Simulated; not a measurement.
# Ga2O3 (C2/m): the host for defect calculations, part 2 of 2

Aim: the runs on the perfect crystal Ga2O3 (C2/m) that a defect calculation needs first.

Plane-wave PAW DFT, r2SCAN; relaxation of the host's cell and atoms; PAW set soft_1 (the session's first sound run).

So far. Step 3 (Dielectric tensors of the host): The principal values of the electronic dielectric tensor are 4.07, 4.18 and 4.18. The principal values of the static dielectric tensor are 10.77, 10.83 and 13.87.

## Step 4: Defect free supercell relaxed in its symmetry

This step: plane-wave PAW DFT, r2SCAN; relaxation of the defect-free supercell in its symmetry; PAW set soft_1.

System of this step: Ga2O3 (C2/m). The cell holds 120 atoms: 48 Ga and 72 O. Cell: a = 12.253 Å, b = 9.117 Å, c = 11.616 Å, α = 90.0°, β = 103.8°, γ = 90.0°.

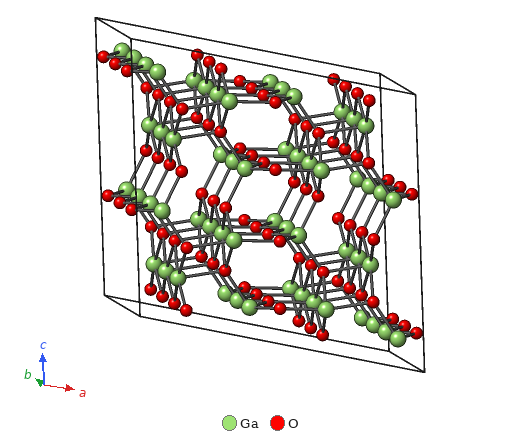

The cell of this step (gallium green, oxygen red). Some periodic images of atoms are drawn too.

The input, pristine.symmetric/input.yaml:

```yaml
crystal:
  lattice:
    - [12.2531908311, 0.0, -0.0052300931]
    - [0.0, 9.1168828725, 0.0]
    - [-2.7669245884, 0.0, 11.2819048424]
  atoms:
    - { symbol: Ga, position: [0.3412914738, 0.0, 0.3427727843] }
    - { symbol: Ga, position: [0.8412914738, 0.1666666667, 0.3427727843] }
    - { symbol: Ga, position: [0.1587085262, 0.1666666667, 0.1572272157] }
    - { symbol: Ga, position: [0.6587085262, 0.0, 0.1572272157] }
    - { symbol: Ga, position: [0.4094760976, 0.1666666667, 0.102596351] }
    - { symbol: Ga, position: [0.9094760976, 0.0, 0.102596351] }
    - { symbol: Ga, position: [0.0905239024, 0.0, 0.397403649] }
    - { symbol: Ga, position: [0.5905239024, 0.1666666667, 0.397403649] }
    - { symbol: O, position: [0.0037459962, 0.1666666667, 0.3719018472] }
    - { symbol: O, position: [0.5037459962, 0.0, 0.3719018472] }
    - { symbol: O, position: [0.4962540038, 0.0, 0.1280981528] }
    - { symbol: O, position: [0.9962540038, 0.1666666667, 0.1280981528] }
    - { symbol: O, position: [0.3266685284, 0.1666666667, 0.2182381241] }
    - { symbol: O, position: [0.8266685284, 0.0, 0.2182381241] }
    - { symbol: O, position: [0.1733314716, 0.0, 0.2817618759] }
    - { symbol: O, position: [0.6733314716, 0.1666666667, 0.2817618759] }
    - { symbol: O, position: [0.1641900411, 0.0, 0.054559231] }
    - { symbol: O, position: [0.6641900411, 0.1666666667, 0.054559231] }
    - { symbol: O, position: [0.3358099589, 0.1666666667, 0.445440769] }
    - { symbol: O, position: [0.8358099589, 0.0, 0.445440769] }
    - { symbol: Ga, position: [0.3412914738, 0.0, 0.8427727843] }
    - { symbol: Ga, position: [0.8412914738, 0.1666666667, 0.8427727843] }
    - { symbol: Ga, position: [0.1587085262, 0.1666666667, 0.6572272157] }
    - { symbol: Ga, position: [0.6587085262, 0.0, 0.6572272157] }
    - { symbol: Ga, position: [0.4094760976, 0.1666666667, 0.602596351] }
    - { symbol: Ga, position: [0.9094760976, 0.0, 0.602596351] }
    - { symbol: Ga, position: [0.0905239024, 0.0, 0.897403649] }
    - { symbol: Ga, position: [0.5905239024, 0.1666666667, 0.897403649] }
    - { symbol: O, position: [0.0037459962, 0.1666666667, 0.8719018472] }
    - { symbol: O, position: [0.5037459962, 0.0, 0.8719018472] }
[... 84 atom lines left out ...]
    - { symbol: O, position: [0.1733314716, 0.6666666667, 0.7817618759] }
    - { symbol: O, position: [0.6733314716, 0.8333333333, 0.7817618759] }
    - { symbol: O, position: [0.1641900411, 0.6666666667, 0.554559231] }
    - { symbol: O, position: [0.6641900411, 0.8333333333, 0.554559231] }
    - { symbol: O, position: [0.3358099589, 0.8333333333, 0.945440769] }
    - { symbol: O, position: [0.8358099589, 0.6666666667, 0.945440769] }
basis:
  ecutwfc: 500
  xc_grid: 2
hamiltonian:
  xc: r2scan
  pseudopotentials: { kind: paw, paw: { folder: soft_1 } }
kpoints:
  mp_grid: { grid: [1, 1, 1] }
scf:
  occupations: { method: fermi_dirac, width: 0.01 }
  max_iter: 100
  lower_state_search: "off"
output:
  forces: true
relax:
  f_tol: 0.015
  max_steps: 60
  escape_saddle: false
checkpoint:
  write: "../pristine.symmetric.run"
  compress: false
  write_wavefunctions: false
  write_every: 100000
```

The run is started by

```bash
$ dft run input.yaml --threads 32 --pin off --max-ram 84787MiB --backend cuda --events-out ev --progress --plain --runs-dir out --max-vram 78GiB
```

Numbers of over 12 decimals in the logs are rounded to 6 here.

Log:

```text
[...]
Crystal: 120 atoms, lattice volume = 1260.180 Å³
Basis set: ecut = 500 eV, 32007 PW (Γ), exchange–correlation on 180×144×180 points (8 copies of the dense FFT grid, shifted against one another)
Bands: 648, of which v1, the nominal top of the filled ones, is band 528 counted from 1 (527 counted from 0)
Symmetry: 48 space group operations
[...]
k-points: 1
[...]
SCF iter   1: F=-222908.696957 eV  HF=-222958.150450 eV  |Δ(HF+E_count)|=         —  Δρ=1.32e-1  dr2=1.06e2  dr2_τ=7.99e0  Hψ=2439
[...]
SCF iter   4: F=-222932.849305 eV  HF=-222932.754993 eV  |Δ(HF+E_count)|=   7.00e-1  Δρ=4.76e-3  dr2=1.94e-1  dr2_τ=1.20e-2  Hψ=1002
[...]
SCF iter   9: F=-222932.911564 eV  HF=-222932.911565 eV  |Δ(HF+E_count)|=   1.61e-7  Δρ=1.26e-5  dr2=1.44e-6  dr2_τ=1.17e-7  Hψ=2138
SCF 1 converged in 9 iterations: F = -222932.911564 eV  dr2 = 1.44e-6
[...]
relax step   1: F+E_penalty+E_count = -222932.91156429 eV  Δ(F+E_penalty+E_count) = +0.000e0 eV  max|allowed force component| = 2.315e-2 eV/Å  Δτ_max = 0.0000 Å  (9 SCF iters, dr2 threshold 5.63e-6 eV, accepted)
[...]
relax step   2: F+E_penalty+E_count = -222932.91276232 eV  Δ(F+E_penalty+E_count) = -1.198e-3 eV  max|allowed force component| = 1.579e-2 eV/Å  Δτ_max = 0.0021 Å  (6 SCF iters, accepted)
[...]
SCF iter   1: F=-222932.910872 eV  HF=-222932.910553 eV  |Δ(HF+E_count)|=         —  Δρ=3.32e-4  dr2=5.00e-4  dr2_τ=9.15e-3  Hψ=1251
[...]
SCF iter   2: F=-222932.909640 eV  HF=-222932.909658 eV  |Δ(HF+E_count)|=   8.95e-4  Δρ=1.67e-4  dr2=1.58e-4  dr2_τ=1.04e-5  Hψ=1243
[...]
SCF iter   6: F=-222932.913555 eV  HF=-222932.913556 eV  |Δ(HF+E_count)|=   1.42e-7  Δρ=1.61e-6  dr2=2.60e-8  dr2_τ=1.61e-9  Hψ=1906
SCF 3 converged in 6 iterations: F = -222932.913555 eV  dr2 = 2.60e-8
relax step   3: F+E_penalty+E_count = -222932.91355549 eV  Δ(F+E_penalty+E_count) = -7.932e-4 eV  max|allowed force component| = 6.292e-3 eV/Å  Δτ_max = 0.0023 Å  (6 SCF iters, accepted)
[...]
SCF iter   1: F=-222932.913555 eV  HF=-222932.913555 eV  |Δ(HF+E_count)|=         —  Δρ=1.61e-6  dr2=2.60e-8  dr2_τ=1.61e-9  Hψ=2567
[...]
SCF iter   2: F=-222932.913555 eV  HF=-222932.913555 eV  |Δ(HF+E_count)|=   5.47e-9  Δρ=6.51e-7  dr2=7.08e-9  dr2_τ=3.89e-10  Hψ=1680
SCF 4 converged in 2 iterations: F = -222932.913555 eV  dr2 = 7.08e-9
SCF converged after 2 iterations
Free energy (F): -222932.913555 eV
[...]
Internal energy: -222932.913555 eV  (E = F + TS)
E sigma→0 (E₀):  -222932.913555 eV
Fermi energy:    9.187107 eV
[...]
--- Forces (eV/Å), atoms counted from 1 ---
  atom   1  Ga    -0.00575980    -0.00000000     0.00432374
  atom   2  Ga    -0.00575980    -0.00000000     0.00432374
  atom   3  Ga     0.00575980     0.00000000    -0.00432374
  atom   4  Ga     0.00575980     0.00000000    -0.00432374
  atom   5  Ga     0.00285578    -0.00000000     0.00030661
  atom   6  Ga     0.00285578     0.00000000     0.00030661
  [... 114 more lines of this table ...]
  max |Σ_I F_I| component: 7.81e-18 eV/Å
--- Relaxed structure (3 steps of the walk, 3 accepted, 0 SCFs on fresh bases) ---
  F+E_penalty+E_count = -222932.91355549 eV   max|allowed force component| = 6.292e-3 eV/Å
  atoms:
    - { symbol: Ga, position: [0.341344, 0, 0.342737] }
    - { symbol: Ga, position: [0.841344, 0.166667, 0.342737] }
    - { symbol: Ga, position: [0.158656, 0.166667, 0.157263] }
    - { symbol: Ga, position: [0.658656, 0, 0.157263] }
    - { symbol: Ga, position: [0.409527, 0.166667, 0.102585] }
    - { symbol: Ga, position: [0.909527, 0, 0.102585] }
  [... 114 more lines of this table ...]
```

Run time: 4.2 s. Hardware: 1 × NVIDIA GB200 with 32 threads of Arm Neoverse V2, shared host; peak memory 1.3 GiB; 12 s of CPU time.

No atom moved by 0.005 Å in the relaxation.

## Step 5: Defect free supercell relaxed from displaced atoms

This step: plane-wave PAW DFT, r2SCAN; relaxation of the defect-free supercell from random displacements, a test of the host's stability; PAW set soft_1.

pristine.rattled/input.yaml, as its differences from pristine.symmetric/input.yaml of step 4:

```diff
@@ -59,6 +59,6 @@
   f_tol: 0.015
-  max_steps: 60
-  escape_saddle: false
+  max_steps: 120
+  random_displacement: { amplitude: 0.06, seed: 3552 }
 checkpoint:
-  write: "../pristine.symmetric.run"
+  write: "../pristine.rattled.run"
   compress: false
```

Log:

```text
[...]
Crystal: 120 atoms, lattice volume = 1260.180 Å³
Basis set: ecut = 500 eV, 32007 PW (Γ), exchange–correlation on 180×144×180 points (8 copies of the dense FFT grid, shifted against one another)
Bands: 648, of which v1, the nominal top of the filled ones, is band 528 counted from 1 (527 counted from 0)
Symmetry: 1 space group operations
k-points: 1
[...]
SCF iter   1: F=-222903.883032 eV  HF=-222954.278530 eV  |Δ(HF+E_count)|=         —  Δρ=1.32e-1  dr2=1.07e2  dr2_τ=8.13e0  Hψ=2440
[...]
SCF iter   3: F=-222927.676660 eV  HF=-222929.362605 eV  |Δ(HF+E_count)|=    3.53e0  Δρ=1.68e-2  dr2=2.45e0  dr2_τ=1.12e-1  Hψ=1064
[...]
SCF 1 converged in 9 iterations: F = -222928.831896 eV  dr2 = 1.78e-6
[...]
relax step   1: F+E_penalty+E_count = -222928.83189552 eV  Δ(F+E_penalty+E_count) = +0.000e0 eV  max|allowed force component| = 2.514e0 eV/Å  Δτ_max = 0.0000 Å  (9 SCF iters, dr2 threshold 5.63e-6 eV, accepted)
[...]
relax step   2: F+E_penalty+E_count = -222931.62426115 eV  Δ(F+E_penalty+E_count) = -2.792e0 eV  max|allowed force component| = 1.472e0 eV/Å  Δτ_max = 0.0764 Å  (6 SCF iters, dr2 threshold 1.00e-4 eV, accepted)
relax step   3: F+E_penalty+E_count = -222932.91183646 eV  Δ(F+E_penalty+E_count) = -1.288e0 eV  max|allowed force component| = 3.108e-2 eV/Å  Δτ_max = 0.0740 Å  (6 SCF iters, dr2 threshold 1.00e-4 eV, accepted)
relax step   4: F+E_penalty+E_count = -222932.91186921 eV  Δ(F+E_penalty+E_count) = -3.275e-5 eV  max|allowed force component| = 3.113e-2 eV/Å  Δτ_max = 0.0000 Å  (5 SCF iters, accepted)
[...]
SCF iter   2: F=-222932.909040 eV  HF=-222932.909259 eV  |Δ(HF+E_count)|=   1.39e-3  Δρ=5.48e-4  dr2=1.22e-3  dr2_τ=3.82e-5  Hψ=1193
[...]
SCF iter   7: F=-222932.913692 eV  HF=-222932.913692 eV  |Δ(HF+E_count)|=   9.28e-9  Δρ=2.49e-6  dr2=5.51e-8  dr2_τ=5.32e-9  Hψ=1911
SCF 5 converged in 7 iterations: F = -222932.913692 eV  dr2 = 5.51e-8
relax step   5: F+E_penalty+E_count = -222932.91369228 eV  Δ(F+E_penalty+E_count) = -1.823e-3 eV  max|allowed force component| = 2.516e-3 eV/Å  Δτ_max = 0.0058 Å  (7 SCF iters, accepted)
[...]
SCF iter   1: F=-222932.913692 eV  HF=-222932.913692 eV  |Δ(HF+E_count)|=         —  Δρ=2.49e-6  dr2=5.52e-8  dr2_τ=5.33e-9  Hψ=2511
[...]
SCF iter   2: F=-222932.913692 eV  HF=-222932.913692 eV  |Δ(HF+E_count)|=   1.60e-8  Δρ=8.49e-7  dr2=7.94e-9  dr2_τ=8.43e-10  Hψ=1705
SCF 6 converged in 2 iterations: F = -222932.913692 eV  dr2 = 7.94e-9
SCF converged after 2 iterations
Free energy (F): -222932.913692 eV
[...]
Internal energy: -222932.913692 eV  (E = F + TS)
E sigma→0 (E₀):  -222932.913692 eV
Fermi energy:    9.187161 eV
[...]
--- Forces (eV/Å), atoms counted from 1 ---
  atom   1  Ga    -0.00073510     0.00097809    -0.00091532
  atom   2  Ga     0.00039082    -0.00119313     0.00016234
  atom   3  Ga     0.00045194    -0.00099671    -0.00074302
  atom   4  Ga     0.00182285    -0.00055207     0.00182963
  atom   5  Ga     0.00004037    -0.00006194    -0.00056610
  atom   6  Ga     0.00141674     0.00013363     0.00109835
  [... 114 more lines of this table ...]
  max |Σ_I F_I| component: 4.50e-3 eV/Å
--- Relaxed structure (5 steps of the walk, 5 accepted, 0 SCFs on fresh bases) ---
  F+E_penalty+E_count = -222932.91369228 eV   max|allowed force component| = 2.516e-3 eV/Å
  atoms:
    - { symbol: Ga, position: [0.340928, -0.000461, 0.343018] }
    - { symbol: Ga, position: [0.840919, 0.166239, 0.342997] }
    - { symbol: Ga, position: [0.158373, 0.166202, 0.157401] }
    - { symbol: Ga, position: [0.658354, -0.000463, 0.157372] }
    - { symbol: Ga, position: [0.409232, 0.166202, 0.102847] }
    - { symbol: Ga, position: [0.909222, -0.000466, 0.102833] }
  [... 114 more lines of this table ...]
```

The job ended after 6.2 s (1 × NVIDIA GB200 with 32 threads; peak memory 1.3 GiB).

The steps of the relaxation:

```tsv
step	energy less that of the first step (eV)	largest force component (eV/Å)
1	0.0000	2.5143
2	-2.7924	1.4724
3	-4.0799	0.0311
4	-4.0800	0.0311
5	-4.0818	0.0025
```

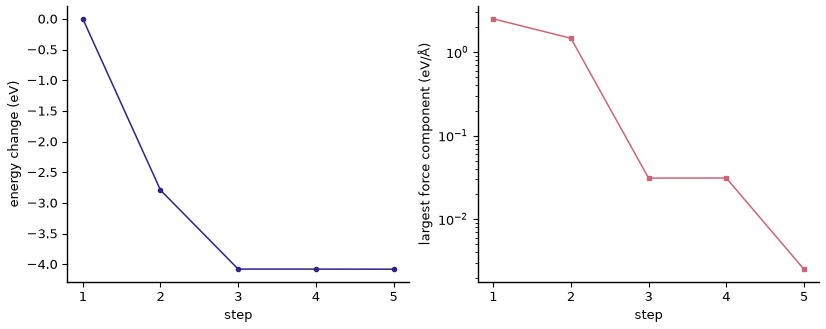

Energy and largest force along the relaxation.

The relaxation ends 34 meV an atom lower than the displaced start, with a largest force component of 0.0025 eV/Å.

## Step 6: Host on a dense mesh

This step: plane-wave PAW DFT, r2SCAN; single point of the defect-free host, a test of the k-point sampling; PAW set soft_1.

System of this step: Ga2O3 (C2/m). The structure is monoclinic, space group C2/m (No. 12). Conventional cell: a = 12.253 Å, b = 3.039 Å, c = 5.808 Å, α = 90.00°, β = 103.80°, γ = 90.00°. Nearest to Ga lie 6 O at 1.94 to 2.08 Å. Nearest to Ga lie 4 O at 1.83 to 1.87 Å. O has 3 Ga at 1.84 to 1.94 Å nearest. Nearest to O lie 4 Ga at 1.87 to 2.08 Å. Nearest to O lie 3 Ga at 1.83 to 1.94 Å. Farther neighbours and most contacts between anions are not listed.

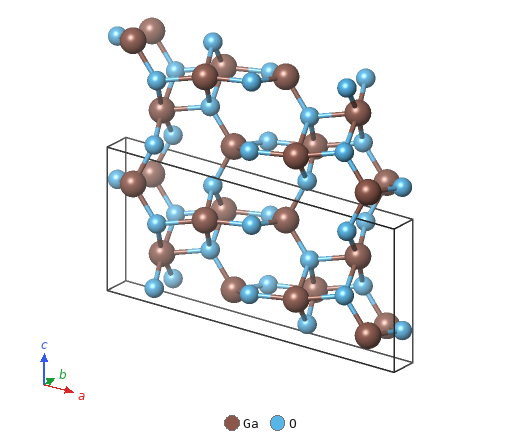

The cell of this step (gallium brown, oxygen blue). 1×1×2 conventional cells are drawn. Some periodic images of atoms are drawn too.

The input, dense/input.yaml:

```yaml
crystal:
  lattice:
    - [6.1265954155, -1.5194804787, -0.0026150466]
    - [6.1265954155, 1.5194804787, -0.0026150466]
    - [-1.3834622942, 0.0, 5.6409524212]
  atoms:
    - { symbol: Ga, position: [0.3412914738, 0.3412914738, 0.6855455686] }
    - { symbol: Ga, position: [0.6587085262, 0.6587085262, 0.3144544314] }
    - { symbol: Ga, position: [0.9094760976, 0.9094760976, 0.2051927019] }
    - { symbol: Ga, position: [0.0905239024, 0.0905239024, 0.7948072981] }
    - { symbol: O, position: [0.5037459962, 0.5037459962, 0.7438036944] }
    - { symbol: O, position: [0.4962540038, 0.4962540038, 0.2561963056] }
    - { symbol: O, position: [0.8266685284, 0.8266685284, 0.4364762482] }
    - { symbol: O, position: [0.1733314716, 0.1733314716, 0.5635237518] }
    - { symbol: O, position: [0.1641900411, 0.1641900411, 0.1091184621] }
    - { symbol: O, position: [0.8358099589, 0.8358099589, 0.8908815379] }
basis:
  ecutwfc: 500
  xc_grid: 2
hamiltonian:
  xc: r2scan
  pseudopotentials: { kind: paw, paw: { folder: soft_1 } }
kpoints:
  mp_grid: { grid: [9, 9, 5] }
scf:
  occupations: { method: fermi_dirac, width: 0.01 }
  max_iter: 100
  lower_state_search: "off"
checkpoint:
  write: "../dense.run"
  compress: false
  write_wavefunctions: false
  write_every: 100000
```

Log:

```text
[...]
device memory: the entry about to start is reckoned to put 11.0 GiB on a device that reports 168.8 GiB free (of which the cap on the GPU budget leaves the run 78.0 GiB)
GPU FFT provider: cuFFT
GPU libraries: cuBLAS 13.8.1, cuFFT 12.4.0, cuSOLVER 12.3.2
GPU matrix products: emulated (plane waves: as basis.precision tells), large ones in fixed point in workspaces of 1.00 GiB
Crystal: 10 atoms, lattice volume = 105.015 Å³
Basis set: ecut = 500 eV, 2667 PW (Γ), FFT grids on a1−a2, a2, a3, exchange–correlation on 48×96×90 points (8 copies of the dense FFT grid, shifted against one another)
Bands: 54, of which v1, the nominal top of the filled ones, is band 44 counted from 1 (43 counted from 0)
Symmetry: 4 space group operations
[...]
k-points: 115 of 405
[...]
GPU buffer pool allocated for 51840 grid points (all kernels)
GPU transforms: local potential: pruned to the plane-wave sphere, on 24×45×45; band sums: pruned to the plane-wave sphere, on 24×48×45
[...]
SCF iter   1: F=-18575.891861 eV  HF=-18579.957279 eV  |Δ(HF+E_count)|=         —  Δρ=1.31e-1  dr2=8.72e0  dr2_τ=6.54e-1  Hψ=22151
[...]
SCF iter  10: F=-18577.871086 eV  HF=-18577.871086 eV  |Δ(HF+E_count)|=   2.53e-8  Δρ=6.68e-6  dr2=3.19e-8  dr2_τ=2.63e-9  Hψ=14499
SCF 1 converged in 10 iterations: F = -18577.871086 eV  dr2 = 3.19e-8
[...]
SCF converged after 10 iterations
Free energy (F): -18577.871086 eV
[...]
Internal energy: -18577.871086 eV  (E = F + TS)
E sigma→0 (E₀):  -18577.871086 eV
Fermi energy:    9.184432 eV
[...]
```

It took 2.4 s on 1 × NVIDIA GB200 with 32 threads; peak memory 1.1 GiB.

## Step 7: Defect free supercell at the zone centre

System of this step: Ga2O3 (C2/m). The cell holds 120 atoms: 48 Ga and 72 O. Cell: a = 12.253 Å, b = 9.117 Å, c = 11.616 Å, α = 90.0°, β = 103.8°, γ = 90.0°.

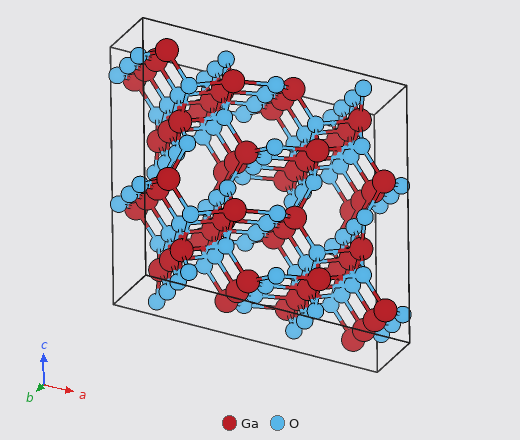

The cell of this step (gallium red, oxygen blue). Some periodic images of atoms are drawn too.

pristine.sampling_gamma/input.yaml, as its differences from pristine.rattled/input.yaml of step 5:

```diff
@@ -55,10 +55,4 @@
   lower_state_search: "off"
-output:
-  forces: true
-relax:
-  f_tol: 0.015
-  max_steps: 120
-  random_displacement: { amplitude: 0.06, seed: 3552 }
 checkpoint:
-  write: "../pristine.rattled.run"
+  write: "../pristine.sampling_gamma.run"
   compress: false
```

Log:

```text
[...]
GPU FFT provider: cuFFT
GPU libraries: cuBLAS 13.8.1, cuFFT 12.4.0, cuSOLVER 12.3.2
[...]
Crystal: 120 atoms, lattice volume = 1260.180 Å³
Basis set: ecut = 500 eV, 32007 PW (Γ), exchange–correlation on 180×144×180 points (8 copies of the dense FFT grid, shifted against one another)
Bands: 648, of which v1, the nominal top of the filled ones, is band 528 counted from 1 (527 counted from 0)
Symmetry: 48 space group operations
[...]
k-points: 1
[...]
GPU buffer pool allocated for 583200 grid points (all kernels)
GPU transforms: local potential and band sums: pruned to the plane-wave sphere, on 90×72×90
[...]
SCF iter   1: F=-222908.696953 eV  HF=-222958.150455 eV  |Δ(HF+E_count)|=         —  Δρ=1.32e-1  dr2=1.06e2  dr2_τ=7.99e0  Hψ=2439
[...]
SCF iter  11: F=-222932.911565 eV  HF=-222932.911565 eV  |Δ(HF+E_count)|=   2.53e-7  Δρ=2.34e-6  dr2=5.34e-8  dr2_τ=5.23e-9  Hψ=1679
SCF 1 converged in 11 iterations: F = -222932.911565 eV  dr2 = 5.34e-8
[...]
SCF converged after 11 iterations
Free energy (F): -222932.911565 eV
[...]
Internal energy: -222932.911565 eV  (E = F + TS)
E sigma→0 (E₀):  -222932.911565 eV
Fermi energy:    9.186036 eV
[...]
```

The job ended after 2.1 s (1 × NVIDIA GB200 with 32 threads; peak memory 1.3 GiB; 4.4 s of CPU time).

## Step 8: Defect free supercell at the quarter point

The supercell is run at one point off the zone centre, to see how far that sampling misses the dense mesh.

pristine.sampling_quarter/input.yaml, as its differences from pristine.sampling_gamma/input.yaml of step 7:

```diff
@@ -50,3 +50,3 @@
 kpoints:
-  mp_grid: { grid: [1, 1, 1] }
+  mp_grid: { grid: [1, 1, 1], shift: [0.25, 0.25, 0.25] }
 scf:
@@ -56,3 +56,3 @@
 checkpoint:
-  write: "../pristine.sampling_gamma.run"
+  write: "../pristine.sampling_quarter.run"
   compress: false
```

Log:

```text
[...]
GPU FFT provider: cuFFT
GPU libraries: cuBLAS 13.8.1, cuFFT 12.4.0, cuSOLVER 12.3.2
[...]
Crystal: 120 atoms, lattice volume = 1260.180 Å³
Basis set: ecut = 500 eV, 32007 PW (Γ), exchange–correlation on 180×144×180 points (8 copies of the dense FFT grid, shifted against one another)
Bands: 648, of which v1, the nominal top of the filled ones, is band 528 counted from 1 (527 counted from 0)
Symmetry: 24 space group operations
k-points: 1
[...]
GPU buffer pool allocated for 583200 grid points (all kernels)
[...]
SCF iter   1: F=-222910.753962 eV  HF=-222959.488676 eV  |Δ(HF+E_count)|=         —  Δρ=1.31e-1  dr2=1.05e2  dr2_τ=7.83e0  Hψ=2175
[...]
SCF iter  11: F=-222934.473107 eV  HF=-222934.473107 eV  |Δ(HF+E_count)|=   2.10e-7  Δρ=2.36e-6  dr2=5.37e-8  dr2_τ=5.49e-9  Hψ=1637
SCF 1 converged in 11 iterations: F = -222934.473107 eV  dr2 = 5.37e-8
[...]
SCF converged after 11 iterations
Free energy (F): -222934.473107 eV
[...]
Internal energy: -222934.473107 eV  (E = F + TS)
E sigma→0 (E₀):  -222934.473107 eV
Fermi energy:    9.592186 eV
[...]
```

It took 2 s on 1 × NVIDIA GB200 with 32 threads; peak memory 1.5 GiB.

## Step 9: Summary of results

| Property | Result |
| --- | --- |
| primitive cell vectors, lengths | 6.312, 6.312, 5.808 Å |
| electronic dielectric constant | principal values (4.07, 4.18, 4.18) |
| static dielectric constant | principal values (10.77, 10.83, 13.87) |
| gap on the k-mesh of the response run (PBEsol) | 2.29 eV |
| supercell relaxed in its symmetry less the displaced and relaxed one | 0.000 eV |
| energy an atom at the zone centre alone less that on the dense mesh | 0.013 eV |
| energy an atom at one point at (¼, ¼, ¼) less that on the dense mesh | 0.000 eV |

Step 5: The energy fell by 4.082 eV from the randomly displaced start; the atoms end within 0.005 Å of the sites as typed, once the mean shift is taken out. The displaced cell ends within 0.01 eV of the symmetric one relaxed in its symmetry, so no lower structure shows in this supercell. The k-mesh can miss the band edges, so this gap is an upper bound at this level. All at zero temperature.

[Logs are printed without paths, hosts, clocks, repeated set-up lines and the standing remarks that a program may print on its own settings, such as how far it seeks lower states.]

[Hosts, paths, dates, database ids (printed as entryN), source tags and the programs' standing remarks are cut or masked in the printed files.]

[Runs of the host that timed out are not shown.]

[For some hosts the program warned that the k-mesh of the response run may be too coarse for force constants and the static dielectric constant; such warnings are not always shown.]

[The program warned that the k-mesh of a response run behind this text may be too coarse: force constants, and the static dielectric constant and all else formed from them, are not shown converged.]
